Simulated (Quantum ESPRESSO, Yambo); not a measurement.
## A GW run on Cu2O (Cuprite) in Yambo, with inputs changed

What do changed inputs do to GW on Cu2O (Cuprite)?

Program: Yambo 5.3.0. Level of theory: LDA and many-body steps on it, plane waves. Results are calculated unless marked as measured.

The database entry behind the starting cell differs from later determinations by our own check (0.1 to 0.3 % short, probably kX units), so it need not match the best structure at ambient conditions.

In doubt: a PseudoDojo file used here is known to give poor structures and forces, which bears on pressures, cells, forces and phonons.

### 1. The starting structure

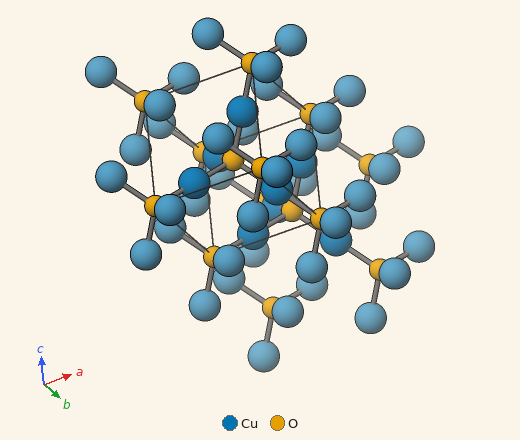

Start, viewed from a free direction; copper blue, oxygen orange. 1×2×1 cells are drawn. Some periodic images of atoms are drawn too.

Structure file:

```cif
data_structure
_symmetry_space_group_name_H-M 'P 1'
_symmetry_Int_Tables_number 1
_cell_length_a 4.2600
_cell_length_b 4.2600
_cell_length_c 4.2600
_cell_angle_alpha 90.000
_cell_angle_beta 90.000
_cell_angle_gamma 90.000
_cell_volume 77.31
loop_
_atom_site_label
_atom_site_type_symbol
_atom_site_fract_x
_atom_site_fract_y
_atom_site_fract_z
_atom_site_occupancy
Cu1 Cu 0.25000 0.25000 0.25000 1
Cu2 Cu 0.25000 0.75000 0.75000 1
Cu3 Cu 0.75000 0.75000 0.25000 1
Cu4 Cu 0.75000 0.25000 0.75000 1
O5 O 0.00000 0.00000 0.00000 1
O6 O 0.50000 0.50000 0.50000 1
```

The cell and positions come from the Crystallography Open Database and are kept as given unless a step says otherwise.

### 2. Base

This step: Yambo 5.3.0; G0W0 on LDA, plane waves, norm-conserving pseudopotentials.

G0W0 replaces the xc potential by the self-energy, built once from these orbitals. Only a window of levels is corrected, while the sums run over the empty bands that the input names.

File gw2.in:

```
HF_and_locXC
gw0
dyson
ppa
em1d
rim_cut
RandQpts= 1000000
RandGvec= 1 RL
EXXRLvcs= 76 Ry
VXCRLvcs= 304 Ry
Chimod= "HARTREE"
% BndsRnXp
 1 | 175 |
%
NGsBlkXp= 10 Ry
% LongDrXp
 1 | 1 | 1 |
%
% GbndRnge
 1 | 175 |
%
DysSolver= "n"
ExtendOut
PPAPntXp= 27.21138 eV
% QPkrange
 1 | 1 | 43 | 46 |
%
```

Started as:

```bash
$ OMP_NUM_THREADS=1 mpirun -n 8 yambo -F gw2.in -J gw2 -C gw2 > gw2.log
```

The program printed:

```text
 Yambo, version 5.3.0

 [02] CORE Variables Setup
 =========================

  [... cell, symmetries and grids as in the set-up ...]

  [02.05] Energies & Occupations
  ==============================

  [X] === General ===
  [X] Electronic Temperature                        :  0.000000  0.000000 [eV K]
  [X] Bosonic    Temperature                        :  0.000000  0.000000 [eV K]
  [X] Finite Temperature mode                       : no
  [X] El. density                                   :  0.11383E+25 [cm-3]
  [X] Fermi Level                                   :  10.91996 [eV]

  [X] === Gaps and Widths ===
  [X] Conduction Band Min                           :  0.507931 [eV]
  [X] Valence Band Max                              :  0.000000 [eV]
  [X] Filled Bands                                  :   44
  [X] Empty Bands                                   :    45   366
  [X] Direct Gap                                    :  0.507931 [eV]
  [X] Direct Gap localized at k                     :  1
  [X] Indirect Gap                                  :  0.507931 [eV]
  [X] Indirect Gap between kpts                     :  1  1
  [X] Last valence band width                       :  0.668997 [eV]
  [X] 1st conduction band width                     :  1.887473 [eV]

 [03] Transferred momenta grid and indexing
 ==========================================

 IBZ Q-points                                      :  10
 BZ  Q-points                                      :   64

 K/Q-points units:
 rlu = crystal or reduced units; cc = cartesian coordinates; iku = interal k-units

 Q [ 1]         [rlu]:  0.000000  0.000000  0.000000
 Q [ 2]         [rlu]:  0.000000  0.000000  0.250000
 Q [ 3]         [rlu]:  0.000000  0.000000 -0.500000
 Q [ 4]         [rlu]:  0.000000  0.250000  0.250000
 Q [ 5]         [rlu]:  0.000000  0.250000 -0.500000
 Q [ 6]         [rlu]:  0.000000 -0.500000 -0.500000
 Q [ 7]         [rlu]:  0.250000  0.250000  0.250000
 Q [ 8]         [rlu]:  0.250000  0.250000 -0.500000
 Q [ 9]         [rlu]:  0.250000 -0.500000 -0.500000
 Q [10]         [rlu]: -0.500000 -0.500000 -0.500000

 [04] Coloumb potential Random Integration (RIM)
 ===============================================

  [04.01] RIM initialization
  ==========================

  * Diagonal components only detected *

  8 x (sBL volume)        :  0.059433 [a.u.]
  sBZ random points       :  1000000
  Points outside the sBZ  :   7992674
  RL volume               :  0.475460 [a.u.]
  Integrated volume       :  0.475896 [a.u.]

  [04.02] RIM integrals
  =====================

  Gamma point sphere radius             :  0.070788 [a.u.]
  Points outside the sphere             :   799758
  [Int_sBZ(q=0) 1/q^2]*(Vol_sBZ)^(-1/3) =:  7.677921
                                 should be <:  7.795600

  Summary of Coulomb integrals for non-metallic bands |Q|[au] RIM/Bare

  Q [1] 0.100000E-4 0.984904 * Q [2] 0.195124 1.050352
  Q [4] 0.275947 1.049366 * Q [7] 0.337965 1.034451
  Q [3] 0.390249 1.019613 * Q [5] 0.436311 1.017741
  Q [8] 0.477955 1.015471 * Q [6] 0.551895 1.012059
  Q [9] 0.585373 1.010860 * Q [10] 0.675930 1.008585

 [WARNING] [Xp] User bands 1-175 break level degeneracy

 [05] Dipoles
 ============

  [05.01] Setup: observables and procedures
  =========================================

  [WARNING] [x,Vnl] slows the Dipoles computation. To neglect it rename the ns.kb_pp file

 [06] Dynamic Dielectric Matrix (PPA)
 ====================================

 [SLK-Inversion]  Pools        :  2
 [SLK-Inversion]  BLACS grid   :  2  2

 [WR./gw2//ndb.pp]---------------------------------------------------------------
  Brillouin Zone Q/K grids (IBZ/BZ)                :   10   64   10   64
  RL vectors                                       :   7153 [WF]
  Coulomb cutoff potential                         : none
  Electronic Temperature                           :  0.000000 [K]
  Bosonic    Temperature                           :  0.000000 [K]
  PPA    diel. fun.  energies                      : Slater exchange(X)+Perdew & Wang(C)
  wavefunctions                                    : Slater exchange(X)+Perdew & Wang(C)
  Global Gauge                                     : length
  X matrix size                                    :  305
  X band range                                     :    1  175
  X e/h energy range                               : -1.000000 -1.000000 [eV]
  X Time ordering                                  : R
  X Hxc Kernel                                     : HARTREE
  X Drude frequency                                :  0.000000  0.000000
  X poles                                          :  100.0000 [o/o]
  RL vectors in the sum                            :   7153
  [r,Vnl] included                                 : yes
  Field direction                                  :  0.577350E-5  0.577350E-5  0.577350E-5
  BZ energy Double Grid                            : no
  BZ energy DbGd points                            : 0
  BZ Q point size factor                           : -1.000000
  X Optical Averaged directions                    : none

 [07] Local Exchange-Correlation + Non-Local Fock
 ================================================

 [VXC] Plane waves :   46753
 [EXS] Plane waves :   5887

 QP @ state[ 1 ] K range:  1  1
 QP @ state[ 1 ] b range:   43   46

 [xc] Functional : Slater exchange(X)+Perdew & Wang(C)
 [xc] LIBXC used to calculate xc functional
  PP Number of Atomic Species                      :  2
  NLCC RL compoments                               :   46753
  PP Number of Atomic Species                      :  2
  NLCC RL compoments                               :   46753

 [xc] E_xc :  -76.19107 [Ha]
      E_xc :  -152.3821 [Ry]

  Local XC kind (lXC) : Slater exchange(X)+Perdew & Wang(C)
  Non-Local XC kind (nlXC) : Hartree-Fock

  Corrections @ K [1] :  [eV]
 <43|nlXC|43> = -35.18527 -0.28159E-17 <43|lXC|43> = -29.28834  0.10031E-15
 <44|nlXC|44> = -35.18525  0.47656E-18 <44|lXC|44> = -29.28834 -0.18882E-15
 <45|nlXC|45> = -25.55016  0.49108E-18 <45|lXC|45> = -27.93615  0.75527E-15
 <46|nlXC|46> = -6.565774  0.22951E-17 <46|lXC|46> = -10.40199  0.000000

 [08] Dyson equation: Newton solver
 ==================================

  [08.01] G0W0 (W PPA)
  ====================

  [  GW  ] Bands range     :    1  175
  [GW/PPA] G damping       :  0.100000 [eV]

  QP @ state[ 1 ] K range:  1  1
  QP @ state[ 1 ] b range:   43   46

   Sc/G bands                                       :    1  175
   Sc/G damping                                     :  0.100000 ev
   Sc bands terminator                              : no
   Sx RL components                                 :   5887

   QP @ state[ 1 ] K range                          :  1  1
   QP @ state[ 1 ] b range                          :   43   46
   GF energies kind                                 : Slater exchange(X)+Perdew & Wang(C)
   GF WF`s kind                                     : Slater exchange(X)+Perdew & Wang(C)
   Xs energies kind                                 : Slater exchange(X)+Perdew & Wang(C)
   Xs WF`s kind                                     : Slater exchange(X)+Perdew & Wang(C)

 [11] Game Over & Game summary
```

Elapsed: 3.7 min, on 8 MPI ranks of Arm Neoverse V1, shared host; peak memory 5.4 GiB.

This step gave:

```
G0W0 gap on the points computed              : 1.359 eV
starting gap on the mesh                     : 0.5079 eV
k of the valence top                         : 0, 0, 0
k of the conduction bottom                   : 0, 0, 0
least direct G0W0 gap on the computed points : 1.359 eV
Z at the valence top                         : 0.7342
Z at the conduction bottom                   : 0.7426
```

The gap on the mesh goes from 0.51 eV to 1.36 eV, a correction of +0.85 eV.

### 3. Scissors in G

gw7.in, as its differences from gw2.in of step 2:

```diff
@@ -27 +27,4 @@
 %
+% GfnQP_E
+ 0.5 | 1.0 | 1.0 |
+%
```

Started as:

```bash
$ OMP_NUM_THREADS=1 mpirun -n 8 yambo -F gw7.in -J gw7,gw2_W -C gw7 > gw7.log
```

The program printed:

```text
 Yambo, version 5.3.0

 [02] CORE Variables Setup
 =========================

  [... cell, symmetries and grids as in the set-up ...]

  [02.05] Energies & Occupations
  ==============================

  [X] === General ===
  [X] Electronic Temperature                        :  0.000000  0.000000 [eV K]
  [X] Bosonic    Temperature                        :  0.000000  0.000000 [eV K]
  [X] Finite Temperature mode                       : no
  [X] El. density                                   :  0.11383E+25 [cm-3]
  [X] Fermi Level                                   :  10.91996 [eV]

  [X] === Gaps and Widths ===
  [X] Conduction Band Min                           :  0.507931 [eV]
  [X] Valence Band Max                              :  0.000000 [eV]
  [X] Filled Bands                                  :   44
  [X] Empty Bands                                   :    45   366
  [X] Direct Gap                                    :  0.507931 [eV]
  [X] Direct Gap localized at k                     :  1
  [X] Indirect Gap                                  :  0.507931 [eV]
  [X] Indirect Gap between kpts                     :  1  1
  [X] Last valence band width                       :  0.668997 [eV]
  [X] 1st conduction band width                     :  1.887473 [eV]

 [03] Transferred momenta grid and indexing
 ==========================================

 IBZ Q-points                                      :  10
 BZ  Q-points                                      :   64

 K/Q-points units:
 rlu = crystal or reduced units; cc = cartesian coordinates; iku = interal k-units

 Q [ 1]         [rlu]:  0.000000  0.000000  0.000000
 Q [ 2]         [rlu]:  0.000000  0.000000  0.250000
 Q [ 3]         [rlu]:  0.000000  0.000000 -0.500000
[...]
[G+QP] Direct Gap                                 :  1.007931 [eV]
  [G+QP] Direct Gap localized at k                  :  1
  [G+QP] Indirect Gap                               :  1.007931 [eV]
  [G+QP] Indirect Gap between kpts                  :  1  1
  [G+QP] Last valence band width                    :  0.668997 [eV]
  [G+QP] 1st conduction band width                  :  1.887473 [eV]

  [coarse-grid] Minimum Bare Gap        [ev]:  0.507931
  [coarse-grid] Minimum Gap Correction  [ev]:  0.500000

  Eqp @ K [ 1]
  -111.2538 -111.2519 -111.2519 -111.2519  -69.2927  -69.2786  -69.2786  -69.2786
  -69.00671 -69.00671 -68.99810 -68.99810 -68.99810 -68.99691 -68.99691 -68.99691
  -19.89721 -19.09681  -7.37476  -7.37476  -7.37476  -4.91333  -4.89795  -4.89795
[...]
Eqp @ K [ 2]
[...]
Eqp @ K [ 3]
[...]
Eqp @ K [ 8]
[...]
Eqp @ K [ 9]
[...]
[... 9 further rows ...]
   24.46584  24.46584  27.89216  30.90966  30.90966  30.90966  31.31202  31.31202
   31.78896  31.78896  31.78896  33.00665  33.54889  33.54889  33.63638  33.63638

 [06] Dipoles
 ============

  [06.01] Setup: observables and procedures
  =========================================

 [07] Dynamic Dielectric Matrix (PPA)
 ====================================

   Sc/G bands                                       :    1  175
   Sc/G damping                                     :  0.100000 ev
   Sc bands terminator                              : no
   Sx RL components                                 :   5887

   QP @ state[ 1 ] K range                          :  1  1
   QP @ state[ 1 ] b range                          :   43   46
   GF energies kind                                 : Slater exchange(X)+Perdew & Wang(C)+ user defined corrections @E
   GF WF`s kind                                     : Slater exchange(X)+Perdew & Wang(C)
   Xs energies kind                                 : Slater exchange(X)+Perdew & Wang(C)
   Xs WF`s kind                                     : Slater exchange(X)+Perdew & Wang(C)

 [12] Game Over & Game summary
```

Elapsed: 28 s, on 8 MPI ranks; peak memory 5.3 GiB.

Numbers from this step:

| Item | Value |
| --- | --- |
| G0W0 gap on the points computed | 1.422 eV |
| starting gap on the mesh | 0.5079 eV |
| k of the valence top | 0, 0, 0 |
| k of the conduction bottom | 0, 0, 0 |
| least direct G0W0 gap on the computed points | 1.422 eV |
| Z at the valence top | 0.7352 |
| Z at the conduction bottom | 0.7475 |

The program's own table gives 1.548 eV, which is too large where the input levels are shifted: this version takes Σc at the unshifted level E₀, yet steps from the shifted one. The value above is the Newton step from E₀, E₀ + Z(Σc + Σx − Vxc), rebuilt from the printed columns.

### 4. Only filled bands in the screening

File gw8.in:

```
HF_and_locXC
gw0
dyson
ppa
em1d
rim_cut
RandQpts= 1000000
RandGvec= 1 RL
EXXRLvcs= 76 Ry
VXCRLvcs= 304 Ry
Chimod= "HARTREE"
% BndsRnXp
 1 | 44 |
%
NGsBlkXp= 10 Ry
% LongDrXp
 1 | 1 | 1 |
%
% GbndRnge
 1 | 175 |
%
DysSolver= "n"
ExtendOut
PPAPntXp= 27.21138 eV
% QPkrange
 1 | 1 | 43 | 46 |
%
```

Started as:

```bash
$ OMP_NUM_THREADS=1 mpirun -n 8 yambo -F gw8.in -J gw8 -C gw8 > gw8.log
```

The program printed:

```text
 Yambo, version 5.3.0

 [02] CORE Variables Setup
 =========================

  [... cell, symmetries and grids as in the set-up ...]

  [02.05] Energies & Occupations
  ==============================

  [X] === General ===
  [X] Electronic Temperature                        :  0.000000  0.000000 [eV K]
  [X] Bosonic    Temperature                        :  0.000000  0.000000 [eV K]
  [X] Finite Temperature mode                       : no
  [X] El. density                                   :  0.11383E+25 [cm-3]
  [X] Fermi Level                                   :  10.91996 [eV]

  [X] === Gaps and Widths ===
  [X] Conduction Band Min                           :  0.507931 [eV]
  [X] Valence Band Max                              :  0.000000 [eV]
  [X] Filled Bands                                  :   44
  [X] Empty Bands                                   :    45   366
  [X] Direct Gap                                    :  0.507931 [eV]
  [X] Direct Gap localized at k                     :  1
  [X] Indirect Gap                                  :  0.507931 [eV]
  [X] Indirect Gap between kpts                     :  1  1
  [X] Last valence band width                       :  0.668997 [eV]
  [X] 1st conduction band width                     :  1.887473 [eV]

 [03] Transferred momenta grid and indexing
 ==========================================

 IBZ Q-points                                      :  10
 BZ  Q-points                                      :   64

 K/Q-points units:
 rlu = crystal or reduced units; cc = cartesian coordinates; iku = interal k-units

 Q [ 1]         [rlu]:  0.000000  0.000000  0.000000
 Q [ 2]         [rlu]:  0.000000  0.000000  0.250000
 Q [ 3]         [rlu]:  0.000000  0.000000 -0.500000
[...]
[WARNING] Allocation attempt of Ein_poles of zero size.

 [07] Local Exchange-Correlation + Non-Local Fock
 ================================================

 [VXC] Plane waves :   46753
 [EXS] Plane waves :   5887

 QP @ state[ 1 ] K range:  1  1
 QP @ state[ 1 ] b range:   43   46

 [xc] Functional : Slater exchange(X)+Perdew & Wang(C)
 [xc] LIBXC used to calculate xc functional
  PP Number of Atomic Species                      :  2
  NLCC RL compoments                               :   46753
  PP Number of Atomic Species                      :  2
  NLCC RL compoments                               :   46753

 [xc] E_xc :  -76.19107 [Ha]
      E_xc :  -152.3821 [Ry]

  Local XC kind (lXC) : Slater exchange(X)+Perdew & Wang(C)
  Non-Local XC kind (nlXC) : Hartree-Fock

  Corrections @ K [1] :  [eV]
 <43|nlXC|43> = -35.18527 -0.28159E-17 <43|lXC|43> = -29.28834  0.10031E-15
 <44|nlXC|44> = -35.18525  0.47656E-18 <44|lXC|44> = -29.28834 -0.18882E-15
 <45|nlXC|45> = -25.55016  0.49108E-18 <45|lXC|45> = -27.93615  0.75527E-15
 <46|nlXC|46> = -6.565774  0.22951E-17 <46|lXC|46> = -10.40199  0.000000

 [08] Dyson equation: Newton solver
 ==================================

  [08.01] G0W0 (W PPA)
  ====================

  [  GW  ] Bands range     :    1  175
  [GW/PPA] G damping       :  0.100000 [eV]

  QP @ state[ 1 ] K range:  1  1
  QP @ state[ 1 ] b range:   43   46

   Sc/G bands                                       :    1  175
   Sc/G damping                                     :  0.100000 ev
   Sc bands terminator                              : no
   Sx RL components                                 :   5887

   QP @ state[ 1 ] K range                          :  1  1
   QP @ state[ 1 ] b range                          :   43   46
   GF energies kind                                 : Slater exchange(X)+Perdew & Wang(C)
   GF WF`s kind                                     : Slater exchange(X)+Perdew & Wang(C)
   Xs energies kind                                 : Slater exchange(X)+Perdew & Wang(C)
   Xs WF`s kind                                     : Slater exchange(X)+Perdew & Wang(C)

 [11] Game Over & Game summary
```

Wall time 27 s (8 MPI ranks); peak memory 5.4 GiB; 3.4 min of CPU time.

The run ended normally, though the input holds a fault or crude settings.

The fault put into this input: only filled bands in the screening.

### 5. The runs together

Times are wall times on 8 MPI ranks of Arm Neoverse V1, shared host, good to a factor of about two.

```tsv
run	mesh	bands	screening cutoff (eV)	DFT gap (eV)	gap on the mesh (eV)	direct (eV)	time
base	4×4×4	175	136.1	0.508	1.359	1.359	3.7 min
scissors in G	4×4×4	175	136.1	0.508	1.422	1.422	28 s
```

### 6. Summary of results

```json
{
 "base": "1.359 eV",
 "scissors in G": "1.422 eV",
 "known limits": "not at the basis limit; d shell near the gap, gap tends to lie low; coarse k mesh"
}
```

Scissors in G: +0.063 eV against base (keys changed: GfnQP_E). Bands and cutoff are finite, so the gap is not at the basis limit. The miss can reach some tenths of an eV and take either sign; the mesh is an error of its own. In the G0W0 runs levels were corrected at 1 k point alone, so a gap called «on the mesh» is the least over those, and an edge elsewhere would be missed. The 4×4×4 mesh is coarse for this cell, which bears on the long-range parts of exchange and screening. A d shell, filled or nearly so, lies near the gap. One-shot GW converges very slowly in bands there, not always from below, and on a semilocal start the gap tends to come out low; starts rich in exact exchange can overshoot instead.

[Paths, hosts, dates, memory and timing lines, banners, echoed tables and standing remarks are left out of the program output.]

[Logs are printed without paths, hosts, clocks, repeated set-up lines and the standing remarks that a program may print on its own settings, such as how far it seeks lower states.]

[Runs of the session that timed out or met a known fault of the program may be left out.]

[Hosts, paths, dates, database ids (printed as entryN), source tags and the programs' standing remarks are cut or masked in the printed files.]

[This study's Quantum ESPRESSO runs used version 7.5.]
